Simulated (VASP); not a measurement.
# Geometry relaxation of LaP

The run: geometry relaxation of LaP (Immm, 2 atoms in the cell). Method and program: Kohn-Sham DFT of a periodic cell, PBE, VASP PAW PBE potentials, recommended, no spin polarisation (VASP 6.6.1).

The structure derives from an entry of the Crystallography Open Database. It belongs to a series of runs on one base structure; here: strain = 0.01.

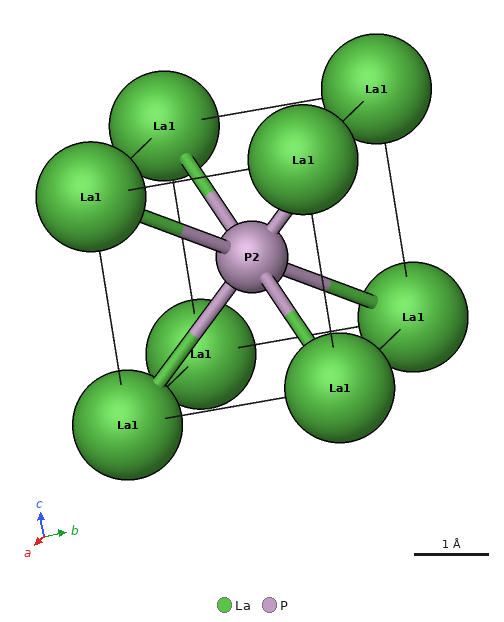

Fig. 1: The input geometry (ball-and-stick view of the reduced cell, seen slightly off an axis; atoms are numbered from 1 in the order of the input). Near neighbours in the crystal (not all of them lie inside the picture): La has 6 P at 3.01 Å; P has 6 La at 3.01 Å.

Summary:

- outcome: converged
- space group (tolerance 0.01 Å): Immm (71)
- electrons treated: 16
- free energy: −13.4477 eV
- Fermi energy: 6.495 eV
- gap on the k-point mesh: none (metallic)
- pressure: 0.91 GPa
- final volume: 54.68 Å³
- largest force (length of the vector): under 0.001 eV/Å
- hardware: 1 thread of Intel Xeon @ 2.50GHz (Skylake/Cascade Lake), 160 GiB of memory available, shared host
- wall time: 98 s
- peak memory: 0.24 GiB

INCAR:
```
  PREC = Accurate
  ENCUT = 520
  EDIFF = 1E-6
  ISMEAR = -1
  SIGMA = 0.05
  LREAL = F
  LASPH = T
  NELM = 100
  ALGO = Normal
  ISIF = 2
  LWAVE = F
  LCHARG = F
  GGA = PE
  IBRION = 2
  NSW = 60
  EDIFFG = -0.005
```

KPOINTS:
```
regular mesh
0
Gamma
  8 8 8
```

POSCAR:
```
LaP
1.0
    0.0150625000      3.0125000000      3.0125000000
    3.0125000000      0.0150625000      3.0125000000
    3.0275625000      3.0275625000      0.0000000000
La P
1 1
Direct
    0.0000000000      0.0000000000      0.0000000000
    0.5000000000      0.5000000000      0.5000000000
```

Run as:
```bash
cat potpaw_PBE.64/La/POTCAR potpaw_PBE.64/P/POTCAR > POTCAR
mpirun -np 1 vasp_std > vasp.out
```

OSZICAR:
```
N       E                     dE             d eps       ncg     rms          rms(c)
DAV:   1     0.138660414285E+03    0.13866E+03   -0.58142E+03  2280   0.172E+03
DAV:   2    -0.127471733457E+01   -0.13994E+03   -0.13665E+03  3288   0.249E+02
DAV:   3    -0.130797501902E+02   -0.11805E+02   -0.11586E+02  3196   0.109E+02
DAV:   4    -0.137386896342E+02   -0.65894E+00   -0.65430E+00  4288   0.212E+01
DAV:   5    -0.137654980191E+02   -0.26808E-01   -0.26776E-01  3436   0.421E+00    0.421E+00
DAV:   6    -0.134335597039E+02    0.33194E+00   -0.14261E+00  3776   0.661E+00    0.291E+00
DAV:   7    -0.134376879670E+02   -0.41283E-02   -0.99884E-02  3736   0.258E+00    0.142E+00
DAV:   8    -0.134474638677E+02   -0.97759E-02   -0.34407E-02  3456   0.229E+00    0.259E-01
DAV:   9    -0.134477580497E+02   -0.29418E-03   -0.40137E-03  4168   0.945E-01    0.189E-01
DAV:  10    -0.134477632651E+02   -0.52153E-05   -0.40367E-04  3768   0.261E-01    0.509E-02
DAV:  11    -0.134477524507E+02    0.10814E-04   -0.21840E-04  3872   0.140E-01    0.256E-02
DAV:  12    -0.134477491495E+02    0.33012E-05   -0.18869E-05  3712   0.290E-02    0.651E-03
DAV:  13    -0.134477487137E+02    0.43580E-06   -0.23054E-06  2888   0.177E-02
   1 F= -.13447749E+02 E0= -.13446670E+02  d E =-.134477E+02
```

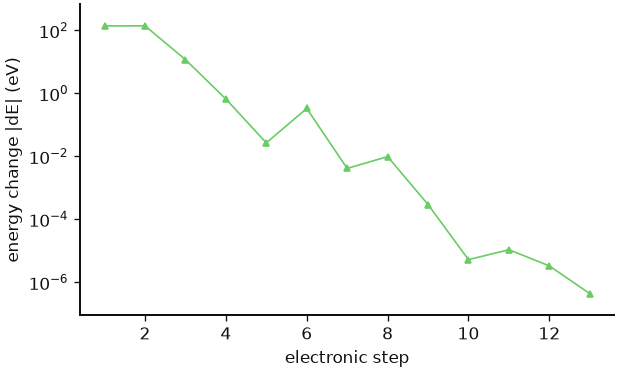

Fig. 2: Convergence of the self-consistent field: energy change |dE| against the electronic step. It takes 13 electronic steps. The density is held fixed in the first few steps, and dE rises again when its update begins.

Parts of OUTCAR:
```
PREC = Accurate
   ENCUT = 520
   EDIFF = 1E-6
   ISMEAR = -1
   LREAL = F
   LASPH = T
   NELM = 100
   ISIF = 2
   GGA = PE
   IBRION = 2
   NSW = 60
   EDIFFG = -0.005

 ion  position               nearest neighbor table
   1  0.000  0.000  0.000-   2 3.01   2 3.01   2 3.01   2 3.01   2 3.01   2 3.01
   2  0.500  0.500  0.500-   1 3.01   1 3.01   1 3.01   1 3.01   1 3.01   1 3.01

  LATTYP: Found a body centered orthorhombic cell.
 ALAT       =     4.2390167649
 B/A-ratio  =     1.0100502513
 C/A-ratio  =     1.4213201632

  Lattice vectors:

 A1 = (   3.0125000000,   0.0150625000,  -3.0125000000)
 A2 = (  -3.0125000000,  -0.0150625000,  -3.0125000000)
 A3 = (   0.0150625000,   3.0125000000,   3.0125000000)

Analysis of symmetry for initial positions (statically):
=====================================================================
 Subroutine PRICEL returns:
 Original cell was already a primitive cell.

 Routine SETGRP: Setting up the symmetry group for a
 body centered orthorhombic supercell.

 Subroutine GETGRP returns: Found  8 space group operations
 (whereof  8 operations were pure point group operations)
 out of a pool of  8 trial point group operations.

The static configuration has the point symmetry D_2h.

Analysis of symmetry for dynamics (positions and initial velocities):
=====================================================================
 Subroutine PRICEL returns:
 Original cell was already a primitive cell.

 Routine SETGRP: Setting up the symmetry group for a
 body centered orthorhombic supercell.

 Subroutine GETGRP returns: Found  8 space group operations
 (whereof  8 operations were pure point group operations)
 out of a pool of  8 trial point group operations.

The dynamic configuration has the point symmetry D_2h.

 Subroutine INISYM returns: Found  8 space group operations
 (whereof  8 operations are pure point group operations),
 and found     1 'primitive' translations

----------------------------------------------------------------------------------------

                                     Primitive cell

  volume of cell :      54.6764

  direct lattice vectors                    reciprocal lattice vectors
     0.015062500  3.012500000  3.012500000    -0.166809149  0.166809149  0.165975104
     3.012500000  0.015062500  3.012500000     0.166809149 -0.166809149  0.165975104
     3.027562500  3.027562500  0.000000000     0.165149357  0.165149357 -0.165975104

  length of vectors
     4.260344984  4.260344984  4.281619948     0.288441189  0.288441189  0.286524615

  position of ions in fractional coordinates (direct lattice)
     0.000000000  0.000000000  0.000000000
     0.500000000  0.500000000  0.500000000

  ion indices of the primitive-cell ions
   primitive index   ion index
                 1           1
                 2           2

----------------------------------------------------------------------------------------

 KPOINTS: regular mesh

Automatic generation of k-mesh.
 Grid dimensions read from file:
 generate k-points for:    8    8    8

 Generating k-lattice:

  Cartesian coordinates                     Fractional coordinates (reciprocal lattice)
    -0.020851144  0.020851144  0.020746888     0.125000000  0.000000000  0.000000000
     0.020851144 -0.020851144  0.020746888     0.000000000  0.125000000  0.000000000
     0.020643670  0.020643670 -0.020746888     0.000000000  0.000000000  0.125000000

  Length of vectors
     0.036055149  0.036055149  0.035815577

  Shift w.r.t. Gamma in fractional coordinates (k-lattice)
     0.000000000  0.000000000  0.000000000

 Subroutine IBZKPT returns following result:
 ===========================================

 Found     95 irreducible k-points:

 Following reciprocal coordinates:
            Coordinates               Weight
  0.000000  0.000000  0.000000      1.000000
  0.125000  0.000000  0.000000      4.000000
  0.250000  0.000000  0.000000      4.000000
  0.375000  0.000000  0.000000      4.000000
  0.500000  0.000000  0.000000      2.000000
  0.125000  0.125000  0.000000      2.000000
  0.250000  0.125000  0.000000      4.000000
  0.375000  0.125000  0.000000      4.000000
  0.500000  0.125000  0.000000      4.000000
 -0.375000  0.125000  0.000000      4.000000
 -0.250000  0.125000  0.000000      4.000000
 -0.125000  0.125000  0.000000      2.000000
  0.250000  0.250000  0.000000      2.000000
  0.375000  0.250000  0.000000      4.000000
  0.500000  0.250000  0.000000      4.000000
 -0.375000  0.250000  0.000000      4.000000
 -0.250000  0.250000  0.000000      2.000000
  0.375000  0.375000  0.000000      2.000000
  0.500000  0.375000  0.000000      4.000000
 -0.375000  0.375000  0.000000      2.000000
  0.500000  0.500000  0.000000      1.000000
  0.000000  0.000000  0.125000      4.000000
  0.125000 -0.000000  0.125000      4.000000
  0.250000  0.000000  0.125000      8.000000
 [... further k-points ...]
   k-points           NKPTS =     95   k-points in BZ     NKDIM =     95   number of bands    NBANDS=     12
   number of dos      NEDOS =    301   number of ions     NIONS =      2
   total plane-waves  NPLWV =  32768
   dimension x,y,z NGX =    32 NGY =   32 NGZ =   32
   dimension x,y,z NGXF=    64 NGYF=   64 NGZF=   64
   ions per type =               1   1
   NGX,Y,Z   is equivalent  to a cutoff of  12.49, 12.49, 12.42 a.u.
   NGXF,Y,Z  is equivalent  to a cutoff of  24.97, 24.97, 24.85 a.u.
 SYSTEM =  unknown system
   PREC   = accura    normal or accurate (medium, high low for compatibility)
   ISTART =      0    job   : 0-new  1-cont  2-samecut
   ICHARG =      2    charge: 1-file 2-atom 10-const
   ISPIN  =      1    spin polarized calculation?
   LNONCOLLINEAR =      F non collinear calculations
   LSORBIT =      F    spin-orbit coupling
   LASPH  =      T    aspherical Exc in radial PAW
   ENCUT  =  520.0 eV  38.22 Ry    6.18 a.u.   7.92  7.92  7.96*2*pi/ulx,y,z
   NELM   =    100;   NELMIN=  2; NELMDL= -5     # of ELM steps
   EDIFF  = 0.1E-05   stopping-criterion for ELM
   LREAL  =      F    real-space projection
   EDIFFG = -.5E-02   stopping-criterion for IOM
   NSW    =     60    number of steps for IOM
   IBRION =      2    ionic relax: 0-MD 1-quasi-New 2-CG
   NFREE  =      1    steps in history (QN), initial steepest desc. (CG)
   ISIF   =      2    stress and relaxation
   ISYM   =      2    0-nonsym 1-usesym 2-fastsym
   POTIM  = 0.5000    time-step for ionic-motion
   TEBEG  =    0.0;   TEEND  =   0.0 temperature during run
   PSTRESS=    0.0 pullay stress
   NELECT =      16.0000    total number of electrons
   NUPDOWN=      -1.0000    fix difference up-down
   EMIN   =  10.00;   EMAX   =-10.00  energy-range for DOS
   EFERMI =   0.00;   METHOD = LEGACY
   ISMEAR =    -1;   SIGMA  =   0.05  broadening in eV -4-tet -1-fermi 0-gaus
   EFERMI_NEDOS =   21; number of points for ismear=-14 and -15
   IALGO  =     38    algorithm
   IMIX   =      4    mixing-type and parameters
     AMIX     =   0.40;   BMIX     =  1.00
     AMIX_MAG =   1.60;   BMIX_MAG =  1.00
  volume/ion in A,a.u.               =      27.34       184.49
  Fermi-wavevector in a.u.,A,eV,Ry     =   1.086879  2.053904 16.072658  1.181307
  Thomas-Fermi vector in A             =   2.223026
   LORBIT       =      0    0 simple, 1 ext, 2 COOP (PROOUT), +10 PAW based schemes
   GGA     = PE    functional components
   LHFCALC =     F    Hartree Fock is set to
   AEXX    =    0.0000 exact exchange contribution
   IVDW    =     0    specifies the selected vdW correction
   LEPSILON=     F    determine dielectric tensor
   LRPA    =     F    only Hartree local field effects (RPA)
 conjugate gradient relaxation of ions
 non-spin polarized calculation
  energy-cutoff  :      520.00
  volume of cell :       54.68
 maximum number of plane-waves:      1486
   NGX = 15   NGY = 15   NGZ = 15

 number of electron      15.9999999 magnetization

 Free energy of the ion-electron system (eV)
  ---------------------------------------------------
  ext. energy  EPLUGINS =         0.00000000
  ---------------------------------------------------
  free energy    TOTEN  =       -13.44774871 eV

  energy without entropy =      -13.44559123  energy(sigma->0) =      -13.44666997

 E-fermi :   6.4946     XC(G=0):  -9.7023     alpha+bet :-14.4269

 val. band max:        6.3869518337   @ k =   0.1250   0.1250   0.0000
 cond. band min:       6.5437247183   @ k =   0.0000   0.0000   0.0000
 fundamental gap:      0.1567728846
 Fermi energy:         6.4945931704

 k-point     1 :       0.0000    0.0000    0.0000
  band No.  band energies     occupation
      1     -25.2975      2.00000
      2      -8.8220      2.00000
      3      -8.8187      2.00000
      4      -8.8152      2.00000
      5      -2.6986      2.00000
      6       6.5437      0.54474
      7       6.5615      0.41565
      8       6.5804      0.30463
      9       8.2197      0.00000
     10       8.2631      0.00000
     11       8.3105      0.00000
     12       9.1379      0.00000

 k-point     2 :       0.1250    0.0000    0.0000
  band No.  band energies     occupation
      1     -25.2903      2.00000
      2      -8.9304      2.00000
      3      -8.8294      2.00000
      4      -8.8257      2.00000
      5      -2.4910      2.00000
      6       5.9022      1.99999
      7       6.1104      1.99908
      8       6.1410      1.99830
      9       8.2797      0.00000
     10       8.4313      0.00000
     11       8.4850      0.00000
     12       9.3380      0.00000

 k-point     3 :       0.2500    0.0000    0.0000
  band No.  band energies     occupation
      1     -25.2729      2.00000
      2      -9.1851      2.00000
      3      -8.8472      2.00000
      4      -8.8451      2.00000
      5      -1.9861      2.00000
      6       4.7378      2.00000
      7       5.4194      2.00000
      8       5.4576      2.00000
      9       8.4053      0.00000
     10       8.8812      0.00000
     11       8.9188      0.00000
     12       9.5144      0.00000

 k-point     4 :       0.3750    0.0000    0.0000
  band No.  band energies     occupation
      1     -25.2554      2.00000
      2      -9.4166      2.00000
      3      -8.8649      2.00000
      4      -8.8643      2.00000
      5      -1.4533      2.00000
      6       3.7960      2.00000
      7       4.9297      2.00000
      8       4.9730      2.00000
      9       8.7598      0.00000
     10       9.1929      0.00000
     11       9.2067      0.00000
     12       9.5491      0.00000

 k-point     5 :       0.5000    0.0000    0.0000
  band No.  band energies     occupation
      1     -25.2482      2.00000
      2      -9.5070      2.00000
      3      -8.8722      2.00000
      4      -8.8721      2.00000
      5      -1.2143      2.00000
      6       3.4246      2.00000
      7       4.7583      2.00000
      8       4.8033      2.00000
      9       8.9870      0.00000
     10       9.2688      0.00000
     11       9.2755      0.00000
     12       9.5589      0.00000

 [... the levels of 18 k-points are left out ...]

 k-point    24 :       0.2500    0.0000    0.1250
  band No.  band energies     occupation
      1     -25.2742      2.00000
      2      -9.1104      2.00000
      3      -8.8769      2.00000
      4      -8.8636      2.00000
      5      -2.1135      2.00000
      6       4.6901      2.00000
      7       5.7998      2.00000
      8       5.9498      1.99996
      9       7.7839      0.00000
     10       9.0216      0.00000
     11       9.0999      0.00000
     12       9.4096      0.00000

 [... further k-points ...]

------------------------ aborting loop because EDIFF is reached ----------------------------------------

  FORCE on cell =-STRESS in cart. coord.  units (eV):
  Direction    XX          YY          ZZ          XY          YZ          ZX
  --------------------------------------------------------------------------------------
  -------------------------------------------------------------------------------------
  Total        0.3108011      0.3108011      0.3100334     -0.1132845      0.0000000      0.0000000
  in kB        9.1073668      9.1073668      9.0848699     -3.3195625      0.0000000      0.0000000
  external PRESSURE =       9.0998679 kB  Pullay stress =       0.0000000 kB

 VOLUME and BASIS-vectors are now :
 -----------------------------------------------------------------------------
  energy-cutoff  :      520.00
  volume of cell :       54.68
      direct lattice vectors                 reciprocal lattice vectors
     0.015062500  3.012500000  3.012500000    -0.166809149  0.166809149  0.165975104
     3.012500000  0.015062500  3.012500000     0.166809149 -0.166809149  0.165975104
     3.027562500  3.027562500  0.000000000     0.165149357  0.165149357 -0.165975104

 POSITION                                       TOTAL-FORCE (eV/Angst)
 -----------------------------------------------------------------------------------
      0.00000      0.00000      0.00000        -0.000000      0.000000     -0.000000
      3.02756      3.02756      3.01250         0.000000     -0.000000      0.000000
 -----------------------------------------------------------------------------------
    total drift:                                0.000000     -0.000000     -0.000000

  FREE ENERGIE OF THE ION-ELECTRON SYSTEM (eV)
  ---------------------------------------------------
  free  energy   TOTEN  =       -13.4477487137 eV

  energy  without entropy=      -13.4455912267  energy(sigma->0) =      -13.44666997

 reached required accuracy - stopping structural energy minimisation
```

CONTCAR:
```
LaP
   1.00000000000000
     0.0150625000000000    3.0125000000000002    3.0125000000000002
     3.0125000000000002    0.0150625000000000    3.0125000000000002
     3.0275625000000002    3.0275625000000002    0.0000000000000000
  La              P
     1     1
Direct
     0.0000000000000000    0.0000000000000000    0.0000000000000000
     0.5000000000000000    0.5000000000000000    0.5000000000000000

  0.00000000E+00  0.00000000E+00  0.00000000E+00
  0.00000000E+00  0.00000000E+00  0.00000000E+00
```
